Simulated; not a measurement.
## Geometry relaxation, with input and output: Ga$_{4}$N$_{4}$O (part 1 of 2)

- system: Ga$_{4}$N$_{4}$O (slab, 9 atoms in the cell)
- method: DFT PBE, scalar-relativistic, plane waves, PAW, PAW set soft_1, spin-polarised

The structure derives from an entry of the Crystallography Open Database. The input holds or restrains some coordinates. Forces given for the steps count only the free coordinates. Figures and captions count atoms from 1; the log counts them from 0 in places.

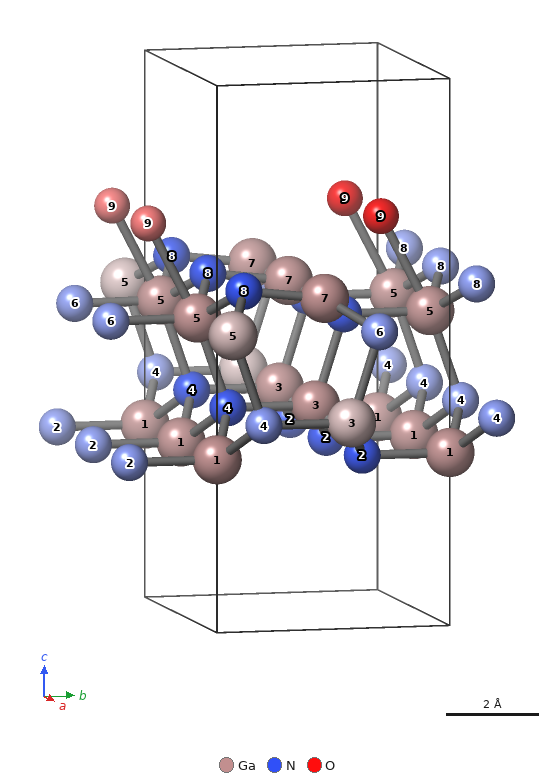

The starting structure (ball-and-stick view of the 2 × 1 repeat of the cell, with the vacuum cut short, seen slightly off an axis; neighbours outside the cell are drawn fainter; atoms are numbered from 1 in the order of the input). An atom can appear more than once, as a periodic image.

### Input
```yaml
crystal:
  lattice:
    - [3.2186527183, 0.0, 0.0]
    - [0.0, 5.2434880756, 0.0]
    - [0.0, 0.0, 19.1910778342]
  atoms:
    - { symbol: Ga, position: [0.0, 0.0008659247, 0.20843019] }
    - { symbol: "N", position: [0.0, 0.6241340753, 0.20843019] }
    - { symbol: Ga, position: [0.5, 0.5008659247, 0.2568456576] }
    - { symbol: "N", position: [0.5, 0.1241340753, 0.2568456576] }
    - { symbol: Ga, position: [0.5, 0.9918618147, 0.3610150164] }
    - { symbol: "N", position: [0.5, 0.6214454682, 0.3602829983] }
    - { symbol: Ga, position: [0.0, 0.462316421, 0.389709082] }
    - { symbol: "N", position: [0.0, 0.1155219638, 0.4007632036] }
    - { symbol: O, position: [0.5, 0.7821886305, 0.4710732158], spin: 2.0 }
basis:
  ecutwfc: 420
kpoints:
  mp_grid: { grid: [8, 5, 1] }
hamiltonian:
  xc: pbe
  pseudopotentials: { kind: paw, paw: { folder: soft_1 } }
scf:
  occupations: { method: gaussian, width: 0.05 }
output:
  forces: true
  eigenvalues: true
  populations: true
  write_density: true
  write_potential: true
  elf: true
  volumetric_format: npy
magnetization:
  spin_polarized: true
relax:
  adjacent_minimum: "off"
  f_tol: 0.025
  max_steps: 16
  constraints: [{ sites: [0, 1, 2, 3, 4, 5, 6, 7] }, { sites: [8], fix: xy }]
efield:
  axis: 3
  dipole_correction: true
  ramp_width: 0.04
```

Command:
```bash
dft run input.yaml --threads 4 --pin off --max-ram 12288MiB --backend cpu --events-out ev --progress --plain --runs-dir out
```

### What the program printed
```
Engine: dft, x86_64-unknown-linux-gnu
Pseudopotentials: kind: paw
Pseudopotential: Ga, paw, valence charge 13, recommended cutoff 420 eV (normal), [file]
Pseudopotential: N, paw, valence charge 5, recommended cutoff 420 eV (normal), [file]
Pseudopotential: O, paw, valence charge 6, recommended cutoff 420 eV (normal), [file]
Functional definition: PBE
  parameter kappa = 0.804
  parameter beta = 0.06672455060314922
  exchange = pbe_x(kappa = kappa, mu = beta*pi^2/3)
  correlation = pbe_c(beta = beta)
Crystal: 9 atoms, lattice volume = 323.887 Å³
Basis set: ecut = 420 eV, 6387 PW (Γ), exchange–correlation on 48×72×270 points (8 copies of the dense FFT grid, shifted against one another)
Bands: 49, of which v1, the nominal top of the filled ones, is band 39 counted from 1 (38 counted from 0)
Symmetry: 2 space group operations
k-points: 15 of 40 (time reversal used)
Non-local potential: Ga, projectors of the file, l = 0: 2, l = 1: 2, l = 2: 3, l = 3: 1
Non-local potential: N, projectors of the file, l = 0: 2, l = 1: 2, l = 2: 1
Non-local potential: O, projectors of the file, l = 0: 2, l = 1: 2, l = 2: 1
PAW form: soft (Blöchl's): semilocal exchange-correlation on the pseudo side does not see the compensation charge
PAW one-centre angular grid: Ga, 590 points (default); XC on 64 Gauss nodes
PAW one-centre angular grid: N, 110 points (default); XC on 64 Gauss nodes
PAW one-centre angular grid: O, 110 points (default); XC on 64 Gauss nodes
Initial density: superposition of atomic densities (neutral atoms: chi_scale 0, normalization atom)
Starting moments: Σ|m| = 2 μB on 1 of 9 sites
Initial wavefunctions: pseudopotential atomic-orbital guess
Functional: x = pbe(κ = 0.804, μ = 0.2195149727645171), c = pbe(β = 0.06672455060314922)
SCF iter   1: F=—  HF=-17239.215705 eV  |F-HF|=—  |Δ(HF+E_count)|=         —  Δρ=4.65e-2 (↑4.65e-2 ↓4.53e-2)  dr2=3.50e1  dr2_m=1.01e-1  M=2.000 μB ∫|m|=2.049 μB  β_m=0.30  ethr=3.10e-3  p=0.000 e·Å  D=4.68e-6 V/Å  ΔV_dip=-0.00 eV  dr2_dipole=4.06e-2  V_vac-E_F(+/−)=8.34/8.34 eV  ⟨swp⟩=6.8  Hψ=6362  notcnv=0  defer=1
efield: sawtooth ramp at fractional position 0.8198 (placed from the atoms, in the widest stretch of the axis that holds none; the zero of the levels goes with the place), width 0.0400; the density the first Hamiltonian is built on has a dipole p = 0.000 e·Å; the dipole correction subtracts the counter field D = 4.68e-6 V/Å, which shifts the + side's vacuum level by -0.00 eV against the − side's; the planar-averaged density in the ramp window peaks in size at 4.9e-6 e/Å³
preconditioner: auto → Resta (q_TF=auto, 2.152 Å⁻¹)  ε∞=2.5  [insulator: Δε(μ)=0.105 eV  Ē_g=14.780 eV  σ=0.050 eV  W_gap=0.86  n_scr=44 (ndim 8)  ℏωp=18.2 eV  f_vac=0.604  D(μ)=0.88/eV (n_scr^D=4)  ε∞_Penn≈2.5  vacuum switching on, ρ_ref=1.6e-2 e/Å³]
spin=Collinear: Resta preconditioning applied to the charge; magnetization (m = ρ↑ − ρ↓) channel mixes plain (no charge-response kernel on spin).
SCF iter   2: F=—  HF=-17231.283007 eV  |F-HF|=—  |Δ(HF+E_count)|=    7.93e0  Δρ=3.02e-2 (↑1.72e-2 ↓3.02e-2)  dr2=6.71e0  dr2_m=5.84e-1  M=1.871 μB ∫|m|=1.943 μB  β_m=0.30  ethr=3.10e-3  p=-0.061 e·Å  D=-3.40e-2 V/Å  ΔV_dip=0.65 eV  dr2_dipole=9.54e-1  V_vac-E_F(+/−)=7.72/7.07 eV  ⟨swp⟩=3.2  Hψ=3265  notcnv=0  defer=121  κ⁻¹=1.0e0(r=1)
preconditioner: auto → LDOS  [metal: Δε(μ)=0.027 eV  Ē_g=14.920 eV  σ=0.050 eV  W_gap=0.29  n_scr=44 (ndim 8)  ℏωp=18.2 eV  f_vac=0.608  D(μ)=4.29/eV (n_scr^D=18)]
spin=Collinear: LDOS preconditioning applied to the charge; magnetization (m = ρ↑ − ρ↓) channel mixes plain (no charge-response kernel on spin).
SCF iter   3: F=—  HF=-17230.834334 eV  |F-HF|=—  |Δ(HF+E_count)|=   4.49e-1  Δρ=2.20e-2 (↑1.17e-2 ↓2.20e-2)  dr2=3.67e0  dr2_m=2.81e-1  M=1.984 μB ∫|m|=2.056 μB  β_m=0.30  ethr=3.10e-3  p=-0.123 e·Å  D=-6.85e-2 V/Å  ΔV_dip=1.31 eV  dr2_dipole=4.82e-1  V_vac-E_F(+/−)=7.62/6.31 eV  ⟨swp⟩=2.2  Hψ=1915  notcnv=0  defer=108  κ⁻¹=2.4e-2(r=2)
SCF iter   4: F=—  HF=-17230.502405 eV  |F-HF|=—  |Δ(HF+E_count)|=   3.32e-1  Δρ=6.79e-3 (↑5.44e-3 ↓6.79e-3)  dr2=2.91e-1  dr2_m=3.12e-2  M=2.000 μB ∫|m|=2.090 μB  β_m=1.00  ethr=3.10e-3  p=-0.227 e·Å  D=-1.27e-1 V/Å  ΔV_dip=2.44 eV  dr2_dipole=1.18e-2  V_vac-E_F(+/−)=7.37/4.93 eV  ⟨swp⟩=3.1  Hψ=2226  notcnv=0  defer=108  κ⁻¹=2.8e-3(r=3)
SCF iter   5: F=—  HF=-17230.488913 eV  |F-HF|=—  |Δ(HF+E_count)|=   1.35e-2  Δρ=4.40e-3 (↑3.07e-3 ↓4.40e-3)  dr2=7.20e-2  dr2_m=1.22e-2  M=2.000 μB ∫|m|=2.112 μB  β_m=0.30  ethr=3.73e-4  p=-0.220 e·Å  D=-1.23e-1 V/Å  ΔV_dip=2.36 eV  dr2_dipole=1.16e-6  V_vac-E_F(+/−)=7.29/4.93 eV  ⟨swp⟩=2.7  Hψ=2898  notcnv=0  defer=113  κ⁻¹=1.1e-3(r=4)
SCF iter   6: F=—  HF=-17230.502226 eV  |F-HF|=—  |Δ(HF+E_count)|=   1.33e-2  Δρ=3.24e-3 (↑1.43e-3 ↓3.24e-3)  dr2=4.38e-2  dr2_m=9.72e-3  M=2.000 μB ∫|m|=2.115 μB  β_m=0.30  ethr=9.23e-5  p=-0.218 e·Å  D=-1.22e-1 V/Å  ΔV_dip=2.33 eV  dr2_dipole=3.25e-3  V_vac-E_F(+/−)=7.20/4.87 eV  ⟨swp⟩=2.1  Hψ=1761  notcnv=0  defer=119  κ⁻¹=4.2e-4(r=5)
SCF iter   7: F=—  HF=-17230.506562 eV  |F-HF|=—  |Δ(HF+E_count)|=   4.34e-3  Δρ=1.46e-3 (↑1.09e-3 ↓1.46e-3)  dr2=6.51e-3  dr2_m=3.41e-3  M=2.000 μB ∫|m|=2.120 μB  β_m=1.00  ethr=5.62e-5  p=-0.225 e·Å  D=-1.26e-1 V/Å  ΔV_dip=2.41 eV  dr2_dipole=3.72e-4  V_vac-E_F(+/−)=7.14/4.73 eV  ⟨swp⟩=2.0  Hψ=1575  notcnv=0  defer=119  κ⁻¹=3.3e-5(r=6)
SCF iter   8: F=—  HF=-17230.510982 eV  |F-HF|=—  |Δ(HF+E_count)|=   4.42e-3  Δρ=8.19e-4 (↑5.24e-4 ↓8.19e-4)  dr2=3.32e-3  dr2_m=5.33e-4  M=2.000 μB ∫|m|=2.131 μB  β_m=1.00  ethr=8.34e-6  p=-0.226 e·Å  D=-1.26e-1 V/Å  ΔV_dip=2.42 eV  dr2_dipole=1.23e-4  V_vac-E_F(+/−)=7.13/4.71 eV  ⟨swp⟩=2.0  Hψ=2663  notcnv=0  defer=119  κ⁻¹=6.4e-6(r=7)
SCF iter   9: F=—  HF=-17230.512303 eV  |F-HF|=—  |Δ(HF+E_count)|=   1.32e-3  Δρ=4.69e-4 (↑2.49e-4 ↓4.69e-4)  dr2=4.53e-4  dr2_m=2.26e-4  M=2.000 μB ∫|m|=2.136 μB  β_m=1.00  ethr=4.26e-6  p=-0.226 e·Å  D=-1.26e-1 V/Å  ΔV_dip=2.42 eV  dr2_dipole=3.87e-5  V_vac-E_F(+/−)=7.12/4.69 eV  ⟨swp⟩=2.1  Hψ=2112  notcnv=0  defer=120  κ⁻¹=3.6e-6(r=8)
SCF iter  10: F=—  HF=-17230.512955 eV  |F-HF|=—  |Δ(HF+E_count)|=   6.51e-4  Δρ=2.62e-4 (↑7.97e-5 ↓2.62e-4)  dr2=1.57e-4  dr2_m=3.07e-5  M=2.000 μB ∫|m|=2.137 μB  β_m=1.00  ethr=5.81e-7  p=-0.225 e·Å  D=-1.25e-1 V/Å  ΔV_dip=2.41 eV  dr2_dipole=9.88e-6  V_vac-E_F(+/−)=7.11/4.71 eV  ⟨swp⟩=2.0  Hψ=2554  notcnv=0  defer=120  κ⁻¹=1.8e-6(r=8)
SCF iter  11: F=—  HF=-17230.513400 eV  |F-HF|=—  |Δ(HF+E_count)|=   4.45e-4  Δρ=2.23e-4 (↑9.43e-5 ↓2.23e-4)  dr2=1.37e-4  dr2_m=1.39e-5  M=2.000 μB ∫|m|=2.137 μB  β_m=1.20  ethr=2.01e-7  p=-0.224 e·Å  D=-1.25e-1 V/Å  ΔV_dip=2.40 eV  dr2_dipole=4.80e-8  V_vac-E_F(+/−)=7.12/4.71 eV  ⟨swp⟩=2.0  Hψ=2162  notcnv=0  defer=120
Mixer restart at iter 11: flushing history
spin-set hold released at iteration 11 (site moments contracting): the magnetisation degrees of freedom join the quasi-Newton model from the next iteration; the mixer history was flushed
SCF iter  12: F=—  HF=-17230.513672 eV  |F-HF|=—  |Δ(HF+E_count)|=   2.72e-4  Δρ=1.96e-4 (↑1.12e-4 ↓1.96e-4)  dr2=1.37e-4  dr2_m=5.67e-6  M=2.000 μB ∫|m|=2.137 μB  β_m=0.65  ethr=1.75e-7  p=-0.224 e·Å  D=-1.25e-1 V/Å  ΔV_dip=2.40 eV  dr2_dipole=7.31e-7  V_vac-E_F(+/−)=7.12/4.72 eV  ⟨swp⟩=1.9  Hψ=1975  notcnv=0  defer=120
density mixer auto → msr1: a metal under ldos (density of states about μ 0.59 of a free-electron gas's, 44 screened modes)
SCF iter  13: F=—  HF=-17230.514017 eV  |F-HF|=—  |Δ(HF+E_count)|=   3.46e-4  Δρ=8.97e-5 (↑8.97e-5 ↓3.32e-5)  dr2=5.28e-5  dr2_m=4.76e-6  M=2.000 μB ∫|m|=2.138 μB  β_m=0.73  ethr=1.75e-7  p=-0.224 e·Å  D=-1.25e-1 V/Å  ΔV_dip=2.40 eV  dr2_dipole=5.98e-7  V_vac-E_F(+/−)=7.12/4.72 eV  ⟨swp⟩=2.5  Hψ=2559  notcnv=0  defer=120
SCF iter  14: F=—  HF=-17230.514041 eV  |F-HF|=—  |Δ(HF+E_count)|=   2.38e-5  Δρ=5.28e-5 (↑5.28e-5 ↓4.65e-5)  dr2=4.05e-5  dr2_m=2.42e-6  M=2.000 μB ∫|m|=2.138 μB  β_m=0.57  ethr=6.77e-8  p=-0.223 e·Å  D=-1.25e-1 V/Å  ΔV_dip=2.39 eV  dr2_dipole=3.94e-6  V_vac-E_F(+/−)=7.12/4.72 eV  ⟨swp⟩=2.0  Hψ=2180  notcnv=0  defer=120
SCF iter  15: F=-17230.514047 eV  HF=-17230.514040 eV  |F-HF|=7.06e-6  |Δ(HF+E_count)|=   8.46e-7  Δρ=2.14e-5 (↑2.14e-5 ↓1.93e-5)  dr2=9.24e-7  dr2_m=9.68e-7  M=2.000 μB ∫|m|=2.138 μB  ethr=2.00e-8  p=-0.224 e·Å  D=-1.25e-1 V/Å  ΔV_dip=2.40 eV  dr2_dipole=9.94e-8  V_vac-E_F(+/−)=7.12/4.72 eV  ⟨swp⟩=23.3  Hψ=15613  notcnv=0
SCF 1 converged in 15 iterations: F = -17230.514047 eV  dr2 = 9.24e-7
  greatest PAW one-centre occupation: 0.996 electrons in one spin orbital (limit 2), on the Ga atom at site 4 (counted from 0), in its partial waves of l = 2
relax step   1: F+E_penalty+E_count = -17230.51404737 eV  Δ(F+E_penalty+E_count) = +0.000e0 eV  max|allowed force component| = 1.736e-2 eV/Å  Δτ_max = 0.0000 Å  (15 SCF iters, dr2 threshold 1.56e-5 eV, accepted)
Initial density: handed on by an earlier stage of this run
Starting moments: Σ|m| = 2 μB on 1 of 9 sites; this step starts from the density that it was given
Initial wavefunctions: those handed on with the density
iter 1 solved again at ethr=1.18e-9 eV; its pass at ethr=3.10e-3 eV (dr2=9.24e-7 eV) is discarded
SCF iter   1: F=—  HF=-17230.514040 eV  |F-HF|=—  |Δ(HF+E_count)|=         —  Δρ=2.14e-5 (↑2.14e-5 ↓1.93e-5)  dr2=9.24e-7  dr2_m=9.68e-7  M=2.000 μB ∫|m|=2.138 μB  β_m=1.20  ethr=1.18e-9  p=-0.224 e·Å  D=-1.25e-1 V/Å  ΔV_dip=2.40 eV  dr2_dipole=9.97e-8  V_vac-E_F(+/−)=7.12/4.72 eV  ⟨swp⟩=1.0  Hψ=3660  notcnv=0
efield: sawtooth ramp at fractional position 0.8198 (handed on by an earlier solve), width 0.0400; the density the first Hamiltonian is built on has a dipole p = -0.224 e·Å; the dipole correction subtracts the counter field D = -1.25e-1 V/Å, which shifts the + side's vacuum level by +2.40 eV against the − side's; the planar-averaged density in the ramp window peaks in size at 5.0e-6 e/Å³
preconditioner: auto → Resta (q_TF=auto, 2.152 Å⁻¹)  ε∞=2.5  [insulator: Δε(μ)=0.076 eV  Ē_g=14.874 eV  σ=0.050 eV  W_gap=0.55  n_scr=44 (ndim 8)  ℏωp=18.2 eV  f_vac=0.621  D(μ)=1.69/eV (n_scr^D=4)  ε∞_Penn≈2.5  vacuum switching on, ρ_ref=1.6e-2 e/Å³]
spin=Collinear: Resta preconditioning applied to the charge; magnetization (m = ρ↑ − ρ↓) channel mixes plain (no charge-response kernel on spin).
SCF iter   2: F=—  HF=-17230.514044 eV  |F-HF|=—  |Δ(HF+E_count)|=   3.40e-6  Δρ=1.42e-5 (↑6.02e-6 ↓1.42e-5)  dr2=1.62e-6  dr2_m=1.25e-7  M=2.000 μB ∫|m|=2.137 μB  β_m=1.20  ethr=1.18e-9  p=-0.224 e·Å  D=-1.25e-1 V/Å  ΔV_dip=2.40 eV  dr2_dipole=1.40e-7  V_vac-E_F(+/−)=7.12/4.72 eV  ⟨swp⟩=2.0  Hψ=2492  notcnv=0  κ⁻¹=1.0e0(r=1)
density mixer auto → broyden: gapped, with many states about μ (density of states about μ 0.59 of a free-electron gas's, 44 screened modes)
SCF iter   3: F=—  HF=-17230.514045 eV  |F-HF|=—  |Δ(HF+E_count)|=   8.37e-7  Δρ=5.42e-6 (↑5.21e-6 ↓5.42e-6)  dr2=2.90e-7  dr2_m=8.82e-9  M=2.000 μB ∫|m|=2.137 μB  β_m=1.20  ethr=1.18e-9  p=-0.223 e·Å  D=-1.25e-1 V/Å  ΔV_dip=2.40 eV  dr2_dipole=1.01e-9  V_vac-E_F(+/−)=7.12/4.72 eV  ⟨swp⟩=1.9  Hψ=1463  notcnv=0  κ⁻¹=2.5e-1(r=2)
SCF iter   4: F=—  HF=-17230.514046 eV  |F-HF|=—  |Δ(HF+E_count)|=   1.45e-6  Δρ=3.68e-6 (↑3.55e-6 ↓3.68e-6)  dr2=1.29e-7  dr2_m=3.10e-9  M=2.000 μB ∫|m|=2.137 μB  β_m=1.20  ethr=3.72e-10  p=-0.223 e·Å  D=-1.25e-1 V/Å  ΔV_dip=2.40 eV  dr2_dipole=7.79e-9  V_vac-E_F(+/−)=7.12/4.72 eV  ⟨swp⟩=1.9  Hψ=1965  notcnv=0  κ⁻¹=2.2e-2(r=3)
iter 5 did not close the SCF: its close was put off until two iterations running show no level that it waits for move by more than its bar (scf_convergence_deferred on its scf_iter line)
SCF iter   5: F=-17230.514048 eV  HF=-17230.514047 eV  |F-HF|=7.52e-7  |Δ(HF+E_count)|=   1.42e-6  Δρ=2.32e-6 (↑1.94e-6 ↓2.32e-6)  dr2=4.37e-8  dr2_m=7.68e-10  M=2.000 μB ∫|m|=2.137 μB  β_m=1.20  ethr=1.28e-10  p=-0.223 e·Å  D=-1.25e-1 V/Å  ΔV_dip=2.40 eV  dr2_dipole=9.49e-14  V_vac-E_F(+/−)=7.12/4.72 eV  ⟨swp⟩=14.4  Hψ=10627  notcnv=0  κ⁻¹=5.0e-3(r=4)
iter 6 did not close the SCF: its close was put off until two iterations running show no level that it waits for move by more than its bar (scf_convergence_deferred on its scf_iter line)
SCF iter   6: F=-17230.514048 eV  HF=-17230.514048 eV  |F-HF|=1.46e-8  |Δ(HF+E_count)|=   7.44e-7  Δρ=1.54e-6 (↑1.18e-6 ↓1.54e-6)  dr2=1.35e-8  dr2_m=2.24e-10  M=2.000 μB ∫|m|=2.137 μB  β_m=1.20  ethr=5.61e-11  p=-0.223 e·Å  D=-1.25e-1 V/Å  ΔV_dip=2.40 eV  dr2_dipole=2.73e-10  V_vac-E_F(+/−)=7.12/4.72 eV  ⟨swp⟩=11.2  Hψ=10663  notcnv=0  κ⁻¹=5.6e-4(r=5)
SCF iter   7: F=-17230.514048 eV  HF=-17230.514048 eV  |F-HF|=6.02e-8  |Δ(HF+E_count)|=   4.47e-8  Δρ=8.13e-7 (↑8.13e-7 ↓7.64e-7)  dr2=4.62e-9  dr2_m=1.89e-10  M=2.000 μB ∫|m|=2.137 μB  ethr=1.73e-11  p=-0.223 e·Å  D=-1.25e-1 V/Å  ΔV_dip=2.40 eV  dr2_dipole=4.69e-10  V_vac-E_F(+/−)=7.12/4.72 eV  ⟨swp⟩=8.8  Hψ=9197  notcnv=0
SCF 2 converged in 7 iterations: F = -17230.514048 eV  dr2 = 4.62e-9
relax step   2: F+E_penalty+E_count = -17230.51404818 eV  Δ(F+E_penalty+E_count) = -8.071e-7 eV  max|allowed force component| = 1.776e-2 eV/Å  Δτ_max = 0.0000 Å  (7 SCF iters, accepted)
```

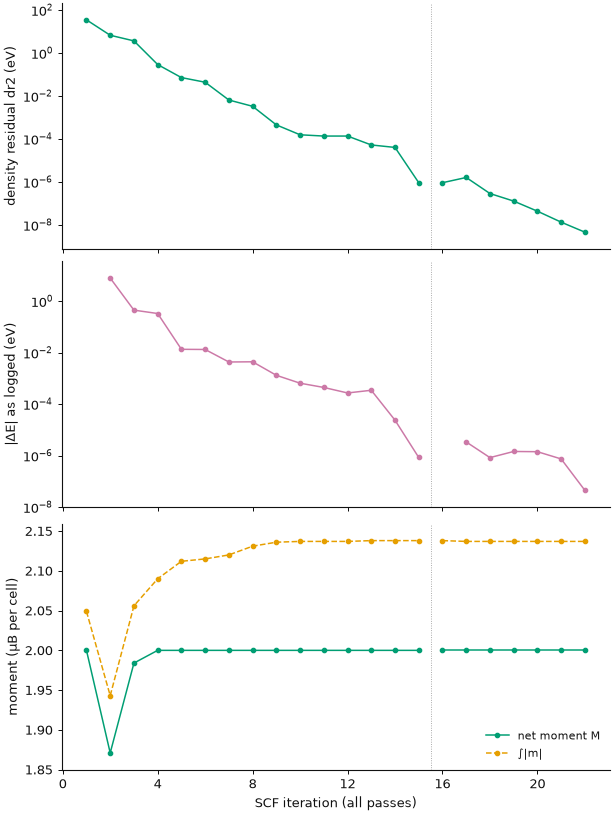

Convergence of the self-consistent field: density residual dr2, size of the energy change and magnetic moment against the SCF iteration. The dotted lines part the SCF passes of the relaxation: geometry steps, rejected trials and re-solves on a re-selected basis. The passes take 15 and 7 iterations. The net moment starts and ends at 2.0 μB per cell.

Run time: a run of the PBE relaxation behind this (9 atoms in its input) took 10 s (wall time) on 4 threads of AMD EPYC 9R45 (Zen 5), with a peak memory of 0.97 GiB. The host was shared with other jobs. The program was a development build.
